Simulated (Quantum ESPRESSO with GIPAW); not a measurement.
# K₂NaScF₆: ¹⁹F shift tensor and powder pattern

K₂NaScF₆ (space group Fm3̄m, No. 225). GIPAW with PBEsol, as programmed for Quantum ESPRESSO, gave the shielding tensors, after the atoms had been relaxed in the given cell. Shifts (zero: CFCl₃) follow from the shieldings by a line fitted to 5 measured values of other solids, which scatter about it by 5.3 ppm. The plot shows what the F site would give in a powder that doesn't spin, from the shielding tensor alone; couplings to other nuclei are left out, and 4.1 ppm of broadening is added. The tensor is scaled by the slope of the line, as the shift is.

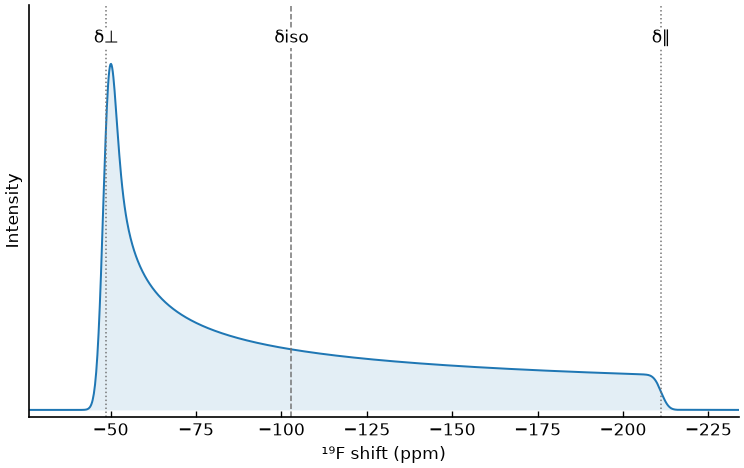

Each F atom has one Sc, one Na and four K at 2.00 to 3.00 Å. Two of the three principal shifts coincide, so the pattern has one high edge at δ⊥ = −48.7 ppm, where the field lies across the unique axis, and runs out at δ∥ = −211.2 ppm, where it lies along it. Far more crystallites have the axis across the field than along it, which is why the edge at δ⊥ is the high one. The span is 162.5 ppm. Fast spinning at the magic angle would gather all this into one line at the mean, −102.9 ppm.

Values given without a source come from calculations.

Measured cost of this study's runs, whether or not they are used above (PBEsol, K2NaScF6, 10 atoms, k-mesh 3×3×3, cutoff 75 Ry), all on 4 MPI ranks of Arm Neoverse V1, shared host:

| program | run | wall time |
| --- | --- | --- |
| Quantum ESPRESSO | SCF | 59 s |
| Quantum ESPRESSO's gipaw.x | NMR shieldings | 4.8 min |

Each time is that of one step. Some steps read the files of earlier runs, which need not all be listed here.

[This study's Quantum ESPRESSO runs used a patched development version (8.0dev).]
